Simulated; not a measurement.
**ZrHO+ (quintet): PBE, r2SCAN, PBE0, B3LYP, wB97X-V, wB97M-V over vertical gaps between states and displaced geometries, def2-SVP**

Aim: run ZrHO+ (quintet) with these functionals over vertical gaps between states and displaced geometries, and hold them against the top wave-function level at the same points.

Program: an electronic-structure code, Gaussian basis. Level of theory: def2-SVP, all electrons in the functionals. These are calculated values, not measurements.

Plan: PBE, r2SCAN, PBE0, B3LYP, wB97X-V, wB97M-V, at charge 1, quintet; charge 1, triplet; charge 1, septet; displaced geometry v1; displaced geometry v2 (not every functional at every point).

23 further runs of the same task are left out: 8 for a known fault of the program, 5 that didn't finish, 10 set aside as unsound or not needed.

**1. The geometry**

The geometry is a PBE0/def2-TZVP stationary point (not a proven minimum). No spin-orbit coupling is included. Elements past krypton take def2 core potentials.

3 atoms, charge 1, spin multiplicity 5.

Atoms are counted from 1 here; the program's logs count them from 0.

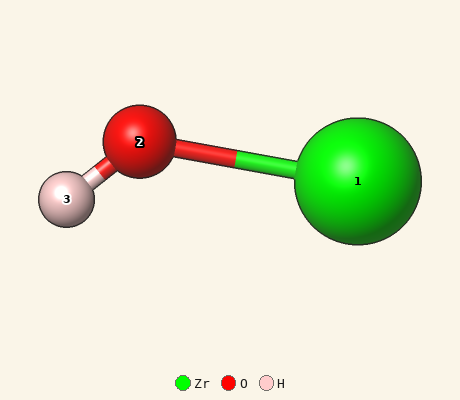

The structure; zirconium green, oxygen red, hydrogen pink; atoms are numbered from 1 in the order of the file.

No dispersion term is added; wB97X-V, wB97M-V hold VV10 nonlocal correlation. B3LYP takes the VWN-RPA correlation.

The geometry shown and the zero of energy belong to the point charge 1, quintet. The yardstick, UCCSD(T), and other wave-function levels (R restricted, U unrestricted, valence and pair active spaces) come from earlier runs.

**2. PBE, charge 1, quintet**

in.yaml

```yaml
crystal:
  periodic: [false, false, false]
  atoms:
    - {symbol: Zr, position_ang: [0.000000, -0.167211, 1.782454]}
    - {symbol: O, position_ang: [0.000000, -0.269927, -0.551131]}
    - {symbol: H, position_ang: [0.000000, 0.437138, -1.231323]}
basis:
  gaussian: {orbitals: def2-SVP}
total_charge: 1
magnetization: {spin_polarized: true, initial_magnetization: 4}
hamiltonian: {xc: {name: PBE}}
output: {orbitals: {seedname: orbitals}}
```

Command:

```console
$ dft run in.yaml --threads 1 --pin off --events-out ev --progress --plain --max-ram 2393MiB
```

What it wrote, shortened:

```text
Functional definition: PBE
  name "PBE"
  cite "Perdew, Burke & Ernzerhof, Phys. Rev. Lett. 77, 3865 (1996) doi:10.1103/PhysRevLett.77.3865"
  parent pbe
[...]
479 factors; their error is unknown
[...]
mean field -3327.54420613 eV, -122.2849940849 hartree, gradient 6.8e-6 eV, S^2 6.002128; 13 other end points of the search recorded, 0 dependent functions left out
reference -3327.54425852 eV, -122.2849960100 hartree; 12, 8 occupied and 38, 42 virtual orbitals, 479 factors
Total energy: -3327.54425852 eV, -122.2849960100 hartree
```

Wall time 22 s (1 thread of AMD EPYC 9R45, shared host).

From the report: ⟨S²⟩ of the determinant 6.002 (pure quintet: 6.00).

**3. PBE, charge 1, triplet**

in.yaml: that of step 2 with these lines changed.

```diff
@@ -9,3 +9,3 @@
 total_charge: 1
-magnetization: {spin_polarized: true, initial_magnetization: 4}
+magnetization: {spin_polarized: true, initial_magnetization: 2}
 hamiltonian: {xc: {name: PBE}}
```

Launched as before.

What it wrote, shortened:

```text
Functional definition: PBE
  name "PBE"
  cite "Perdew, Burke & Ernzerhof, Phys. Rev. Lett. 77, 3865 (1996) doi:10.1103/PhysRevLett.77.3865"
  parent pbe
[...]
479 factors; their error is unknown
[...]
mean field -3330.39589027 eV, -122.3897915441 hartree, gradient 9.5e-6 eV, S^2 2.030682; 11 other end points of the search recorded, 0 dependent functions left out
reference -3330.39594128 eV, -122.3897934185 hartree; 11, 9 occupied and 39, 41 virtual orbitals, 479 factors
Total energy: -3330.39594128 eV, -122.3897934185 hartree
```

It took 11 s on 1 thread of AMD EPYC 9R45, shared host.

From the report: ⟨S²⟩ of the determinant 2.031 (pure triplet: 2.00).

From charge 1, quintet: -275.1 kJ/mol.

**4. PBE, charge 1, septet**

in.yaml: that of step 3 with these lines changed.

```diff
@@ -9,3 +9,3 @@
 total_charge: 1
-magnetization: {spin_polarized: true, initial_magnetization: 2}
+magnetization: {spin_polarized: true, initial_magnetization: 6}
 hamiltonian: {xc: {name: PBE}}
```

Same command.

What it wrote, shortened:

```text
Functional definition: PBE
  name "PBE"
  cite "Perdew, Burke & Ernzerhof, Phys. Rev. Lett. 77, 3865 (1996) doi:10.1103/PhysRevLett.77.3865"
  parent pbe
[...]
479 factors; their error is unknown
[...]
mean field -3318.96660420 eV, -121.9697730279 hartree, gradient 8.0e-6 eV, S^2 12.002668; 14 other end points of the search recorded, 0 dependent functions left out
reference -3318.96666257 eV, -121.9697751730 hartree; 13, 7 occupied and 37, 43 virtual orbitals, 479 factors
Total energy: -3318.96666257 eV, -121.9697751730 hartree
```

Wall time 11 s (1 thread of AMD EPYC 9R45, shared host).

From the report: ⟨S²⟩ of the determinant 12.003 (pure septet: 12.00).

From charge 1, quintet: +827.6 kJ/mol.

**5. PBE, displaced geometry v1**

in.yaml

```yaml
crystal:
  periodic: [false, false, false]
  atoms:
    - {symbol: Zr, position_ang: [-0.015433, -0.176219, 1.804094]}
    - {symbol: O, position_ang: [-0.016266, -0.295078, -0.540644]}
    - {symbol: H, position_ang: [0.031698, 0.471297, -1.263450]}
basis:
  gaussian: {orbitals: def2-SVP}
total_charge: 1
magnetization: {spin_polarized: true, initial_magnetization: 4}
hamiltonian: {xc: {name: PBE}}
output: {orbitals: {seedname: orbitals}}
```

Launched as before.

What it wrote, shortened:

```text
Functional definition: PBE
  name "PBE"
  cite "Perdew, Burke & Ernzerhof, Phys. Rev. Lett. 77, 3865 (1996) doi:10.1103/PhysRevLett.77.3865"
  parent pbe
[...]
479 factors; their error is unknown
[...]
mean field -3327.49372238 eV, -122.2831388413 hartree, gradient 1.3e-6 eV, S^2 6.002295; 16 other end points of the search recorded, 0 dependent functions left out
reference -3327.49377429 eV, -122.2831407487 hartree; 12, 8 occupied and 38, 42 virtual orbitals, 479 factors
Total energy: -3327.49377429 eV, -122.2831407487 hartree
```

Run time: 17 s. Hardware: 1 thread of AMD EPYC 9R45, shared host.

From the report: ⟨S²⟩ of the determinant 6.002 (pure quintet: 6.00).

From charge 1, quintet: +4.9 kJ/mol.

**6. PBE, displaced geometry v2**

in.yaml

```yaml
crystal:
  periodic: [false, false, false]
  atoms:
    - {symbol: Zr, position_ang: [0.084376, -0.161986, 1.777452]}
    - {symbol: O, position_ang: [-0.080498, -0.256328, -0.544540]}
    - {symbol: H, position_ang: [-0.003878, 0.418313, -1.232912]}
basis:
  gaussian: {orbitals: def2-SVP}
total_charge: 1
magnetization: {spin_polarized: true, initial_magnetization: 4}
hamiltonian: {xc: {name: PBE}}
output: {orbitals: {seedname: orbitals}}
```

Launched as before.

What it wrote, shortened:

```text
Functional definition: PBE
  name "PBE"
  cite "Perdew, Burke & Ernzerhof, Phys. Rev. Lett. 77, 3865 (1996) doi:10.1103/PhysRevLett.77.3865"
  parent pbe
[...]
479 factors; their error is unknown
[...]
mean field -3327.52755726 eV, -122.2843822503 hartree, gradient 9.4e-6 eV, S^2 6.002101; 14 other end points of the search recorded, 0 dependent functions left out
reference -3327.52760971 eV, -122.2843841774 hartree; 12, 8 occupied and 38, 42 virtual orbitals, 479 factors
Total energy: -3327.52760971 eV, -122.2843841774 hartree
```

Wall time 26 s (1 thread of AMD EPYC 9R45, shared host).

From the report: ⟨S²⟩ of the determinant 6.002 (pure quintet: 6.00).

From charge 1, quintet: +1.6 kJ/mol.

**7. r2SCAN, charge 1, quintet**

in.yaml

```yaml
crystal:
  periodic: [false, false, false]
  atoms:
    - {symbol: Zr, position_ang: [0.000000, -0.167211, 1.782454]}
    - {symbol: O, position_ang: [0.000000, -0.269927, -0.551131]}
    - {symbol: H, position_ang: [0.000000, 0.437138, -1.231323]}
basis:
  gaussian: {orbitals: def2-SVP}
total_charge: 1
magnetization: {spin_polarized: true, initial_magnetization: 4}
hamiltonian: {xc: {name: r2SCAN}}
```

Launched as before.

What it wrote, shortened:

```text
Functional definition: r2SCAN
  name "r2SCAN"
  cite "Furness, Kaplan, Ning, Perdew & Sun, J. Phys. Chem. Lett. 11, 8208 (2020) doi:10.1021/acs.jpclett.0c02405"
  cite "Furness, Kaplan, Ning, Perdew & Sun, J. Phys. Chem. Lett. 11, 9248 (2020) doi:10.1021/acs.jpclett.0c03077"
  parent r2scan
[...]
479 factors; their error is unknown
[...]
mean field -3329.40544999 eV, -122.3533935352 hartree, gradient 9.7e-6 eV, S^2 6.004444; 7 other end points of the search recorded, 0 dependent functions left out
reference -3329.40547337 eV, -122.3533943942 hartree; 12, 8 occupied and 38, 42 virtual orbitals, 479 factors
Total energy: -3329.40547337 eV, -122.3533943942 hartree
```

Wall time 28 s (1 thread of AMD EPYC 9R45, shared host).

From the report: ⟨S²⟩ of the determinant 6.004 (pure quintet: 6.00).

**8. r2SCAN, charge 1, triplet**

in.yaml: that of step 7 with these lines changed.

```diff
@@ -9,3 +9,3 @@
 total_charge: 1
-magnetization: {spin_polarized: true, initial_magnetization: 4}
+magnetization: {spin_polarized: true, initial_magnetization: 2}
 hamiltonian: {xc: {name: r2SCAN}}
```

Launched as before.

What it wrote, shortened:

```text
Functional definition: r2SCAN
  name "r2SCAN"
  cite "Furness, Kaplan, Ning, Perdew & Sun, J. Phys. Chem. Lett. 11, 8208 (2020) doi:10.1021/acs.jpclett.0c02405"
  cite "Furness, Kaplan, Ning, Perdew & Sun, J. Phys. Chem. Lett. 11, 9248 (2020) doi:10.1021/acs.jpclett.0c03077"
  parent r2scan
[...]
479 factors; their error is unknown
[...]
mean field -3331.81760519 eV, -122.4420386037 hartree, gradient 3.4e-6 eV, S^2 2.051597; 12 other end points of the search recorded, 0 dependent functions left out
reference -3331.81763880 eV, -122.4420398386 hartree; 11, 9 occupied and 39, 41 virtual orbitals, 479 factors
Total energy: -3331.81763880 eV, -122.4420398386 hartree
```

Wall time 19 s (1 thread of AMD EPYC 9R45, shared host).

From the report: ⟨S²⟩ of the determinant 2.052 (pure triplet: 2.00).

From charge 1, quintet: -232.7 kJ/mol.

**9. r2SCAN, charge 1, septet**

in.yaml: that of step 8 with these lines changed.

```diff
@@ -9,3 +9,3 @@
 total_charge: 1
-magnetization: {spin_polarized: true, initial_magnetization: 2}
+magnetization: {spin_polarized: true, initial_magnetization: 6}
 hamiltonian: {xc: {name: r2SCAN}}
```

Launched as before.

What it wrote, shortened:

```text
Functional definition: r2SCAN
  name "r2SCAN"
  cite "Furness, Kaplan, Ning, Perdew & Sun, J. Phys. Chem. Lett. 11, 8208 (2020) doi:10.1021/acs.jpclett.0c02405"
  cite "Furness, Kaplan, Ning, Perdew & Sun, J. Phys. Chem. Lett. 11, 9248 (2020) doi:10.1021/acs.jpclett.0c03077"
  parent r2scan
[...]
479 factors; their error is unknown
[...]
mean field -3320.78319754 eV, -122.0365316018 hartree, gradient 7.0e-7 eV, S^2 12.006064; 15 other end points of the search recorded, 0 dependent functions left out
reference -3320.78322432 eV, -122.0365325860 hartree; 13, 7 occupied and 37, 43 virtual orbitals, 479 factors
Total energy: -3320.78322432 eV, -122.0365325860 hartree
```

It took 21 s on 1 thread of AMD EPYC 9R45, shared host.

From the report: ⟨S²⟩ of the determinant 12.006 (pure septet: 12.00).

From charge 1, quintet: +831.9 kJ/mol.

**10. r2SCAN, displaced geometry v1**

in.yaml

```yaml
crystal:
  periodic: [false, false, false]
  atoms:
    - {symbol: Zr, position_ang: [-0.015433, -0.176219, 1.804094]}
    - {symbol: O, position_ang: [-0.016266, -0.295078, -0.540644]}
    - {symbol: H, position_ang: [0.031698, 0.471297, -1.263450]}
basis:
  gaussian: {orbitals: def2-SVP}
total_charge: 1
magnetization: {spin_polarized: true, initial_magnetization: 4}
hamiltonian: {xc: {name: r2SCAN}}
output: {forces: true}
```

The command is unchanged.

What it wrote:

```text
Functional definition: r2SCAN
  name "r2SCAN"
  cite "Furness, Kaplan, Ning, Perdew & Sun, J. Phys. Chem. Lett. 11, 8208 (2020) doi:10.1021/acs.jpclett.0c02405"
  cite "Furness, Kaplan, Ning, Perdew & Sun, J. Phys. Chem. Lett. 11, 9248 (2020) doi:10.1021/acs.jpclett.0c03077"
  parent r2scan
  parameter k0 = 0.174
  parameter k1 = 0.065
  parameter a1 = 4.9479
  exchange = r2scan_x(k0 = k0, k1 = k1, a1 = a1)
  correlation = r2scan_c
479 factors; their error is unknown
mean field evaluation 1: about -3318.9989 eV, gradient 4.5e1 eV
mean field evaluation 2: about -3280.3111 eV, gradient 9.7e1 eV
mean field evaluation 4: about -3328.9246 eV, gradient 6.1e0 eV
mean field evaluation 8: about -3329.1733 eV, gradient 1.1e-1 eV
mean field evaluation 16: about -3329.1734 eV, gradient 1.4e-3 eV
mean field evaluation 32: about -3329.3194 eV, gradient 6.8e-3 eV
mean field evaluation 64: about -3329.2260 eV, gradient 1.3e-1 eV
mean field evaluation 96: about -3329.3127 eV, gradient 2.1e-1 eV
mean field evaluation 128: about -3329.3179 eV, gradient 4.2e-2 eV
mean field evaluation 160: about -3329.3171 eV, gradient 3.7e-1 eV
mean field evaluation 192: about -3329.2163 eV, gradient 1.7e0 eV
mean field evaluation 224: about -3329.2309 eV, gradient 1.0e0 eV
mean field -3329.31941873 eV, -122.3502319447 hartree, gradient 1.4e-9 eV, S^2 6.004689; 15 other end points of the search recorded, 0 dependent functions left out
the calculation of the forces begins
reference -3329.31944215 eV, -122.3502328052 hartree; 12, 8 occupied and 38, 42 virtual orbitals, 479 factors
Total energy: -3329.31944215 eV, -122.3502328052 hartree
Atom 0 at    -0.015433    -0.176219     1.804094 Å, force    -0.000402    -0.011356    -0.103966 eV/Å
Atom 1 at    -0.016266    -0.295078    -0.540644 Å, force     0.110505     1.771385    -1.537384 eV/Å
Atom 2 at     0.031698     0.471297    -1.263450 Å, force    -0.110102    -1.760029     1.641350 eV/Å
Dipole moment:     0.016980     0.272376    -0.231905 e Å
```

Wall time 43 s (1 thread of AMD EPYC 9R45, shared host).

From the report: ⟨S²⟩ of the determinant 6.005 (pure quintet: 6.00).

From charge 1, quintet: +8.3 kJ/mol.

**11. r2SCAN, displaced geometry v2**

in.yaml

```yaml
crystal:
  periodic: [false, false, false]
  atoms:
    - {symbol: Zr, position_ang: [0.084376, -0.161986, 1.777452]}
    - {symbol: O, position_ang: [-0.080498, -0.256328, -0.544540]}
    - {symbol: H, position_ang: [-0.003878, 0.418313, -1.232912]}
basis:
  gaussian: {orbitals: def2-SVP}
total_charge: 1
magnetization: {spin_polarized: true, initial_magnetization: 4}
hamiltonian: {xc: {name: r2SCAN}}
```

Launched as before.

What it wrote, shortened:

```text
Functional definition: r2SCAN
  name "r2SCAN"
  cite "Furness, Kaplan, Ning, Perdew & Sun, J. Phys. Chem. Lett. 11, 8208 (2020) doi:10.1021/acs.jpclett.0c02405"
  cite "Furness, Kaplan, Ning, Perdew & Sun, J. Phys. Chem. Lett. 11, 9248 (2020) doi:10.1021/acs.jpclett.0c03077"
  parent r2scan
[...]
479 factors; their error is unknown
[...]
mean field -3329.39638981 eV, -122.3530605797 hartree, gradient 7.1e-6 eV, S^2 6.004405; 7 other end points of the search recorded, 0 dependent functions left out
reference -3329.39641320 eV, -122.3530614393 hartree; 12, 8 occupied and 38, 42 virtual orbitals, 479 factors
Total energy: -3329.39641320 eV, -122.3530614393 hartree
```

Run time: 34 s. Hardware: 1 thread of AMD EPYC 9R45, shared host.

From the report: ⟨S²⟩ of the determinant 6.004 (pure quintet: 6.00).

From charge 1, quintet: +0.9 kJ/mol.

(Continued in part 2 of 3.)
